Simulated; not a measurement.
# SiH₃ (doublet): correlated methods under varied settings at distance Si1–H4 = 1.352 Å

What do other methods and options give for SiH₃ (doublet) at this geometry, and how long do they take?

Method: the settings change from run to run; program: unnamed code, Gaussian basis.

17 further runs of the same task are left out: 12 that didn't finish, 5 set aside as unsound or not needed.

## Step 1: What is computed

The geometry derives from a PBE0/def2-TZVP stationary point (not a proven minimum). One bond is set to the value named and the two fragments are kept rigid.

4 atoms, charge 0, spin multiplicity 2.

Atoms are counted from 1 here; the program's logs count them from 0.

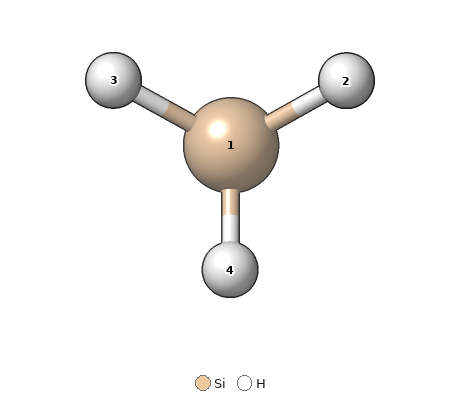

The geometry (silicon light orange, hydrogen white); atoms are numbered from 1 in the order of the file.

## Step 2: CASCI(5,6)/6-31G

The input, in.yaml:

```yaml
crystal:
  periodic: [false, false, false]
  atoms:
    - {symbol: Si, position_ang: [-0.001947, -0.003664, -0.042421]}
    - {symbol: H, position_ang: [1.413312, 0.010989, 0.410433]}
    - {symbol: H, position_ang: [-0.723093, 1.216416, 0.404345]}
    - {symbol: H, position_ang: [-0.635977, -1.125300, 0.367264]}
basis:
  gaussian: {orbitals: 6-31G}
magnetization: {spin_polarized: false, initial_magnetization: 1}
correlation: {active_space: {window: {electrons: 5, orbitals: 6}, fixed_orbitals: true}}
output: {forces: true}
```

On the command line:

```bash
dft run in.yaml --threads 1 --pin off --events-out ev --progress --plain --max-ram 2393MiB
```

The program printed:

```text
Functional definition: HF
  name "HF"
  cite "Fock, Z. Phys. 61, 126 (1930) doi:10.1007/BF01340294"
  parent pbe
  exchange = exact_x
  correlation = 0
236 factors; integrals over basis functions are off by at most 1.8e-4 eV
mean field evaluation 1: about -7906.1231 eV, gradient 6.9e0 eV
mean field evaluation 2: about -7906.1247 eV, gradient 7.0e0 eV
mean field evaluation 4: about -7906.4769 eV, gradient 2.0e-1 eV
mean field evaluation 8: about -7906.4775 eV, gradient 7.4e-5 eV
mean field -7906.47748772 eV, -290.5576884709 hartree, gradient 9.4e-7 eV, S^2 0.750000; 0 other end points of the search recorded, 0 dependent functions left out
reference -7906.47748772 eV, -290.5576884709 hartree; 9, 8 occupied and 10, 11 virtual orbitals, 236 factors
state -7906.71087917 eV, -290.5662654483 hartree
the calculation of the forces begins
Total energy: -7906.71087917 eV, -290.5662654483 hartree
Atom 0 at    -0.001947    -0.003664    -0.042421 Å, force     1.472601     2.603007    -1.369300 eV/Å
Atom 1 at     1.413312     0.010989     0.410433 Å, force     0.696689     0.057008     0.144294 eV/Å
Atom 2 at    -0.723093     1.216416     0.404345 Å, force    -0.312037     0.626163     0.141419 eV/Å
Atom 3 at    -0.635977    -1.125300     0.367264 Å, force    -1.857254    -3.286178     1.083587 eV/Å
Dipole moment:    -0.027380    -0.048488     0.007748 e Å
```

Run time: 0.18 s. Hardware: 1 thread of Arm Neoverse V1, shared host.

From the report: 152 determinants; active occupations 1.99, 1.99, 1.00, 0.01, 0.01, 0.00.

## Step 3: HF/cc-pVDZ

in.yaml: that of step 2 with these lines changed.

```diff
@@ -8,5 +8,6 @@
 basis:
-  gaussian: {orbitals: 6-31G}
+  gaussian: {orbitals: cc-pVDZ}
 magnetization: {spin_polarized: false, initial_magnetization: 1}
-correlation: {active_space: {window: {electrons: 5, orbitals: 6}, fixed_orbitals: true}}
-output: {forces: true}
+hamiltonian: {xc: hf}
+scf: {lower_state_search: light}
+output: {orbitals: {seedname: orbitals}}
```

The command is unchanged.

The program printed:

```text
Functional definition: HF
  name "HF"
  cite "Fock, Z. Phys. 61, 126 (1930) doi:10.1007/BF01340294"
  parent pbe
  exchange = exact_x
  correlation = 0
312 factors; integrals over basis functions are off by at most 1.1e-3 eV
mean field evaluation 1: about -7907.4736 eV, gradient 8.7e0 eV
mean field evaluation 2: about -7907.4749 eV, gradient 8.7e0 eV
mean field evaluation 4: about -7908.0596 eV, gradient 4.6e-1 eV
mean field evaluation 8: about -7908.0627 eV, gradient 4.8e-4 eV
mean field -7908.06267215 eV, -290.6159429240 hartree, gradient 1.2e-5 eV, S^2 0.750000; 0 other end points of the search recorded, 0 dependent functions left out
reference -7908.06267215 eV, -290.6159429240 hartree; 9, 8 occupied and 24, 25 virtual orbitals, 312 factors
Total energy: -7908.06267215 eV, -290.6159429240 hartree
```

Wall time 0.18 s (1 thread of Arm Neoverse V1, shared host).

## Step 4: CASSCF(1,6)/def2-SVP

in.yaml: that of step 3 with these lines changed.

```diff
@@ -8,6 +8,4 @@
 basis:
-  gaussian: {orbitals: cc-pVDZ}
+  gaussian: {orbitals: def2-SVP}
 magnetization: {spin_polarized: false, initial_magnetization: 1}
-hamiltonian: {xc: hf}
-scf: {lower_state_search: light}
-output: {orbitals: {seedname: orbitals}}
+correlation: {active_space: {window: {electrons: 1, orbitals: 6}}}
```

Same command.

The program printed:

```text
Functional definition: HF
  name "HF"
  cite "Fock, Z. Phys. 61, 126 (1930) doi:10.1007/BF01340294"
  parent pbe
  exchange = exact_x
  correlation = 0
322 factors; integrals over basis functions are off by at most 1.1e-3 eV
mean field evaluation 1: about -7905.0282 eV, gradient 8.8e0 eV
mean field evaluation 2: about -7905.0283 eV, gradient 8.8e0 eV
mean field evaluation 4: about -7905.5959 eV, gradient 4.5e-1 eV
mean field evaluation 8: about -7905.5988 eV, gradient 3.0e-6 eV
mean field -7905.59877821 eV, -290.5253964918 hartree, gradient 4.8e-6 eV, S^2 0.750000; 0 other end points of the search recorded, 0 dependent functions left out
reference -7905.59877821 eV, -290.5253964918 hartree; 9, 8 occupied and 24, 25 virtual orbitals, 322 factors
state -7905.59877821 eV, -290.5253964918 hartree
Total energy: -7905.59877821 eV, -290.5253964918 hartree
```

It took 0.39 s on 1 thread of Arm Neoverse V1, shared host.

From the report: 6 determinants; active occupations 1.00, 0.00, 0.00, 0.00, 0.00, 0.00. With so small a space the active step adds no correlation: the energy is the mean field's.

## Step 5: CCSD(T)/6-31G

in.yaml: that of step 4 with these lines changed.

```diff
@@ -8,4 +8,5 @@
 basis:
-  gaussian: {orbitals: def2-SVP}
+  gaussian: {orbitals: 6-31G}
 magnetization: {spin_polarized: false, initial_magnetization: 1}
-correlation: {active_space: {window: {electrons: 1, orbitals: 6}}}
+hamiltonian: {xc: {name: r2SCAN}}
+correlation: {method: ccsd_t, electrons: outside_noble_gas}
```

Launched as before.

The program printed, cut to the lines that bear on the results:

```text
Functional definition: r2SCAN
  name "r2SCAN"
  cite "Furness, Kaplan, Ning, Perdew & Sun, J. Phys. Chem. Lett. 11, 8208 (2020) doi:10.1021/acs.jpclett.0c02405"
  cite "Furness, Kaplan, Ning, Perdew & Sun, J. Phys. Chem. Lett. 11, 9248 (2020) doi:10.1021/acs.jpclett.0c03077"
  parent r2scan
[...]
236 factors; integrals over basis functions are off by at most 1.8e-4 eV
[...]
mean field -7922.45456216 eV, -291.1448351268 hartree, gradient 1.2e-6 eV, S^2 0.750000; 0 other end points of the search recorded, 0 dependent functions left out
[...]
5 core orbitals not correlated: weight in the atoms' cores, before any rotation towards them, 1.000 or more for the frozen orbitals, at most 0.000 for the correlated occupied ones
reference -7906.36197792 eV, -290.5534435639 hartree; 4, 3 occupied and 10, 11 virtual orbitals, 236 factors
second order -1.33650070 eV of doubles, -0.08111139 eV of singles
cycle   1  -1.75834675 eV  change   -3.4e-1 eV  update   4.6e-2
[...]
cycle   9  -1.91850387 eV  change   -5.1e-6 eV  update   3.4e-6
perturbative correction -0.01876910 eV, -0.0006897517 hartree
Total energy: -7908.29925089 eV, -290.6246370325 hartree
```

It took 1.5 s on 1 thread of Arm Neoverse V1, shared host.

From the report: correlation -1.9373 eV; T1 0.016; largest double amplitude 0.04. The orbitals are Kohn-Sham ones, so correlation energy and T1 don't compare with those on Hartree-Fock orbitals.

## Step 6: BCCD on UHF/def2-SVP

in.yaml: that of step 5 with these lines changed.

```diff
@@ -8,5 +8,5 @@
 basis:
-  gaussian: {orbitals: 6-31G}
-magnetization: {spin_polarized: false, initial_magnetization: 1}
-hamiltonian: {xc: {name: r2SCAN}}
-correlation: {method: ccsd_t, electrons: outside_noble_gas}
+  gaussian: {orbitals: def2-SVP}
+magnetization: {spin_polarized: true, initial_magnetization: 1}
+correlation: {method: bccd, electrons: outside_noble_gas}
+output: {forces: true}
```

Same command.

The program printed, cut to the lines that bear on the results:

```text
Functional definition: HF
  name "HF"
  cite "Fock, Z. Phys. 61, 126 (1930) doi:10.1007/BF01340294"
  parent pbe
[...]
322 factors; integrals over basis functions are off by at most 1.1e-3 eV
[...]
mean field -7905.63732975 eV, -290.5268132349 hartree, gradient 3.1e-6 eV, S^2 0.754254; 0 other end points of the search recorded, 0 dependent functions left out
5 core orbitals not correlated: weight in the atoms' cores, before any rotation towards them, 1.000 or more for the frozen orbitals, at most 0.000 for the correlated occupied ones
reference -7905.63732975 eV, -290.5268132349 hartree; 4, 3 occupied and 24, 25 virtual orbitals, 322 factors
second order -2.55171125 eV of doubles, -0.00000000 eV of singles
cycle   1  -3.06630858 eV  change   -5.1e-1 eV  update   5.0e-2
[...]
cycle  10  -3.24440546 eV  change   -1.3e-6 eV  update   1.8e-6
[...]
Total energy: -7908.88173522 eV, -290.6460429366 hartree
Atom 0 at    -0.001947    -0.003664    -0.042421 Å, force     1.544807     2.733352    -0.899476 eV/Å
Atom 1 at     1.413312     0.010989     0.410433 Å, force    -0.017314     0.027052    -0.031663 eV/Å
Atom 2 at    -0.723093     1.216416     0.404345 Å, force     0.032244    -0.000910    -0.031522 eV/Å
Atom 3 at    -0.635977    -1.125300     0.367264 Å, force    -1.559737    -2.759494     0.962661 eV/Å
Dipole moment:    -0.016888    -0.030013    -0.016207 e Å
```

It took 1.3 s on 1 thread of Arm Neoverse V1, shared host.

From the report: ⟨S²⟩ of the determinant 0.754 (pure doublet: 0.75); correlation -3.2444 eV; largest double amplitude 0.03.

## Step 7: MRCISD+Q(relaxed)(3,7)/6-31G

in.yaml: that of step 6 with these lines changed.

```diff
@@ -8,5 +8,4 @@
 basis:
-  gaussian: {orbitals: def2-SVP}
-magnetization: {spin_polarized: true, initial_magnetization: 1}
-correlation: {method: bccd, electrons: outside_noble_gas}
-output: {forces: true}
+  gaussian: {orbitals: 6-31G}
+magnetization: {spin_polarized: false, initial_magnetization: 1}
+correlation: {method: fic_mrcisd_q_relaxed, electrons: outside_noble_gas, active_space: {window: {electrons: 3, orbitals: 7}}}
```

The command is unchanged.

The program printed, cut to the lines that bear on the results:

```text
Functional definition: HF
  name "HF"
  cite "Fock, Z. Phys. 61, 126 (1930) doi:10.1007/BF01340294"
  parent pbe
[...]
236 factors; integrals over basis functions are off by at most 1.8e-4 eV
[...]
mean field -7906.47748772 eV, -290.5576884709 hartree, gradient 9.4e-7 eV, S^2 0.750000; 0 other end points of the search recorded, 0 dependent functions left out
reference -7906.47748772 eV, -290.5576884709 hartree; 9, 8 occupied and 10, 11 virtual orbitals, 236 factors
state -7907.04286210 eV, -290.5784655959 hartree
contracted CI cycle   1: correlation -0.00000000 eV, -0.0000000000 hartree, residual 7.48e0 eV
contracted CI cycle   2: correlation -1.19609177 eV, -0.0439555620 hartree, residual 1.48e0 eV
contracted CI cycle   3: correlation -1.25476382 eV, -0.0461117200 hartree, residual 4.92e-1 eV
contracted CI cycle   4: correlation -1.26039607 eV, -0.0463187013 hartree, residual 1.99e-1 eV
contracted CI cycle   5: correlation -1.26120389 eV, -0.0463483881 hartree, residual 8.44e-2 eV
contracted CI cycle   6: correlation -1.26137466 eV, -0.0463546638 hartree, residual 3.86e-2 eV
contracted CI cycle   7: correlation -1.26141018 eV, -0.0463559690 hartree, residual 1.73e-2 eV
contracted CI cycle   8: correlation -1.26141729 eV, -0.0463562306 hartree, residual 7.02e-3 eV
contracted CI cycle   9: correlation -1.26141852 eV, -0.0463562757 hartree, residual 3.29e-3 eV
contracted CI cycle  10: correlation -1.26141882 eV, -0.0463562866 hartree, residual 1.29e-3 eV
state -7907.04286210 eV, -290.5784655959 hartree; corrected -7908.34802186 eV, -290.6264293325 hartree
Total energy: -7908.34802186 eV, -290.6264293325 hartree
```

Run time: 1.4 s. Hardware: 1 thread of Arm Neoverse V1, shared host.

From the report: 147 determinants; active occupations 1.97, 1.00, 0.02, 0.00, 0.00, 0.00, 0.00.

## Step 8: CCSD(T) on UHF/6-31G

in.yaml: that of step 7 with these lines changed.

```diff
@@ -9,3 +9,4 @@
   gaussian: {orbitals: 6-31G}
-magnetization: {spin_polarized: false, initial_magnetization: 1}
-correlation: {method: fic_mrcisd_q_relaxed, electrons: outside_noble_gas, active_space: {window: {electrons: 3, orbitals: 7}}}
+magnetization: {spin_polarized: true, initial_magnetization: 1}
+hamiltonian: {pseudopotentials: {relativity: scalar}}
+correlation: {method: ccsd_t, electrons: all}
```

The command is unchanged.

The program printed, cut to the lines that bear on the results:

```text
Functional definition: HF
  name "HF"
  cite "Fock, Z. Phys. 61, 126 (1930) doi:10.1007/BF01340294"
  parent pbe
[...]
239 factors; integrals over basis functions are off by at most 1.8e-4 eV
[...]
mean field -7921.32970793 eV, -291.1034974961 hartree, gradient 1.7e-6 eV, S^2 0.755176; 0 other end points of the search recorded, 0 dependent functions left out
reference -7921.32970793 eV, -291.1034974961 hartree; 9, 8 occupied and 10, 11 virtual orbitals, 239 factors
second order -1.38782429 eV of doubles, -0.00000000 eV of singles
cycle   1  -1.72480185 eV  change   -3.4e-1 eV  update   4.7e-2
[...]
cycle   8  -1.89810918 eV  change    1.9e-5 eV  update   1.3e-5
perturbative correction -0.02129724 eV, -0.0007826591 hartree
Total energy: -7923.24911435 eV, -291.1740343811 hartree
Relativity: scalar
```

It took 0.45 s on 1 thread of Arm Neoverse V1, shared host.

From the report: ⟨S²⟩ of the determinant 0.755 (pure doublet: 0.75); correlation -1.9194 eV; T1 0.005; largest double amplitude 0.04.

## Step 9: NEVPT4(SD)(15,9)/STO-3G

The input, in.yaml:

```yaml
crystal:
  periodic: [false, false, false]
  atoms:
    - {symbol: Si, position_ang: [-0.001947, -0.003664, -0.042421]}
    - {symbol: H, position_ang: [1.413312, 0.010989, 0.410433]}
    - {symbol: H, position_ang: [-0.723093, 1.216416, 0.404345]}
    - {symbol: H, position_ang: [-0.635977, -1.125300, 0.367264]}
basis:
  gaussian: {orbitals: STO-3G}
magnetization: {spin_polarized: false, initial_magnetization: 1}
correlation: {method: fic_nevpt4_sd, electrons: all, active_space: {window: {electrons: 15, orbitals: 9}, states: [{multiplicity: 2, weights: [0.5, 1]}, {multiplicity: 4, weights: [1]}], root: 0}}
```

Same command.

The program printed, cut to the lines that bear on the results:

```text
Functional definition: HF
  name "HF"
  cite "Fock, Z. Phys. 61, 126 (1930) doi:10.1007/BF01340294"
  parent pbe
[...]
181 factors; integrals over basis functions are off by at most 2.5e-8 eV
[...]
mean field -7816.99306333 eV, -287.2691965290 hartree, gradient 5.5e-6 eV, S^2 0.750000; 0 other end points of the search recorded, 0 dependent functions left out
reference -7816.99306333 eV, -287.2691965290 hartree; 9, 8 occupied and 3, 4 virtual orbitals, 181 factors
state -7817.45618773 eV, -287.2862160370 hartree
state -7809.35633628 eV, -286.9885519864 hartree
state -7817.45618773 eV, -287.2862160370 hartree; corrected -7818.38406855 eV, -287.3203150282 hartree
state -7809.35633628 eV, -286.9885519864 hartree; corrected -7810.53786621 eV, -287.0319724106 hartree
state -7804.93614083 eV, -286.8261127998 hartree
state -7804.93614083 eV, -286.8261127998 hartree; corrected -7805.92929960 eV, -286.8626107113 hartree
WARN: 4 active orbitals are nearly empty or full. The corrections depend on them more than the energy does, and are more stable in an active space without them
Total energy: -7818.38406855 eV, -287.3203150282 hartree
```

Wall time 7.5 s (1 thread of Arm Neoverse V1, shared host); peak memory 0.41 GiB.

From the report: 324 determinants; active occupations (of the averaged states) 2.00, 2.00, 2.00, 2.00, 2.00, 1.98, 1.39, 1.21, 0.43. The report marks this result as in doubt.

## Step 10: CCSDT on UHF/6-31G

The input, in.yaml:

```yaml
crystal:
  periodic: [false, false, false]
  atoms:
    - {symbol: Si, position_ang: [-0.001947, -0.003664, -0.042421]}
    - {symbol: H, position_ang: [1.413312, 0.010989, 0.410433]}
    - {symbol: H, position_ang: [-0.723093, 1.216416, 0.404345]}
    - {symbol: H, position_ang: [-0.635977, -1.125300, 0.367264]}
basis:
  gaussian: {orbitals: 6-31G, fitting: {mean_field: def2-universal-jkfit}}
magnetization: {spin_polarized: true, initial_magnetization: 1}
correlation: {method: ccsdt, electrons: all, diis_vectors: 12}
```

The command is unchanged.

The program printed, cut to the lines that bear on the results:

```text
Functional definition: HF
  name "HF"
  cite "Fock, Z. Phys. 61, 126 (1930) doi:10.1007/BF01340294"
  parent pbe
[...]
182 factors; integrals over basis functions are off by at most 8.3e-2 eV
[...]
mean field -7906.50310145 eV, -290.5586297581 hartree, gradient 3.0e-6 eV, S^2 0.755215; 0 other end points of the search recorded, 0 dependent functions left out
reference -7906.50310145 eV, -290.5586297581 hartree; 9, 8 occupied and 10, 11 virtual orbitals, 182 factors
second order -1.38652586 eV of doubles, -0.00000000 eV of singles
cycle   1  -1.72477868 eV  change   -3.4e-1 eV  update   4.9e-2
[...]
cycle  11  -1.92750975 eV  change   -1.0e-6 eV  update   1.3e-6
Total energy: -7908.43061121 eV, -290.6294644350 hartree
```

Wall time 2 s (1 thread of Arm Neoverse V1, shared host).

From the report: ⟨S²⟩ of the determinant 0.755 (pure doublet: 0.75); correlation -1.9275 eV; T1 0.005; largest double amplitude 0.04.

## Step 11: All runs side by side

Where basis and cores are those of an earlier FCI/6-31G run (-7908.3403 eV), and the state is the same kind, the miss against it is given. † marks a result that the program doubts.

| level | correlated | functions | energy (eV) | from FCI (meV) | time |
| --- | --- | --- | --- | --- | --- |
| CASCI(5,6)/6-31G |  | 19 | -7906.7109 | 1629.4 | 0.18 s |
| HF/cc-pVDZ |  | 33 | -7908.0627 |  | 0.18 s |
| CASSCF(1,6)/def2-SVP |  | 33 | -7905.5988 |  | 0.39 s |
| CCSD(T)/6-31G (on r2SCAN orbitals) | outside noble gas | 19 | -7908.2993 | 41.0 | 1.5 s |
| BCCD on UHF/def2-SVP | outside noble gas | 33 | -7908.8817 |  | 1.3 s |
| MRCISD+Q(relaxed)(3,7)/6-31G | outside noble gas | 19 | -7908.3480 | -7.8 | 1.4 s |
| CCSD(T) on UHF/6-31G (relativity set) | all | 19 | -7923.2491 |  | 0.45 s |
| NEVPT4(SD)(15,9)/STO-3G (lowest root of an average) † | all | 12 | -7818.3841 |  | 7.5 s |
| CCSDT on UHF/6-31G | all | 19 | -7908.4306 |  | 2 s |

## Step 12: What came out

| quantity | value |
| --- | --- |
| runs | 9 |
| quickest | CASCI(5,6)/6-31G, 0.18 s |
| slowest | NEVPT4(SD)(15,9)/STO-3G (lowest root of an average) †, 7.5 s |

In words: Total energies in different bases, with other cores or another treatment of relativity can't be set against each other. NEVPT4(SD)(15,9)/STO-3G (lowest root of an average) † took 42 times as long as CASCI(5,6)/6-31G; the jobs differ in more than the method. Among the correlated runs with a miss given, it spans -8 to +41 meV. Hartree-Fock, CASSCF and CASCI lack dynamic correlation by design. Cores frozen from Kohn-Sham orbitals shift the total energy.
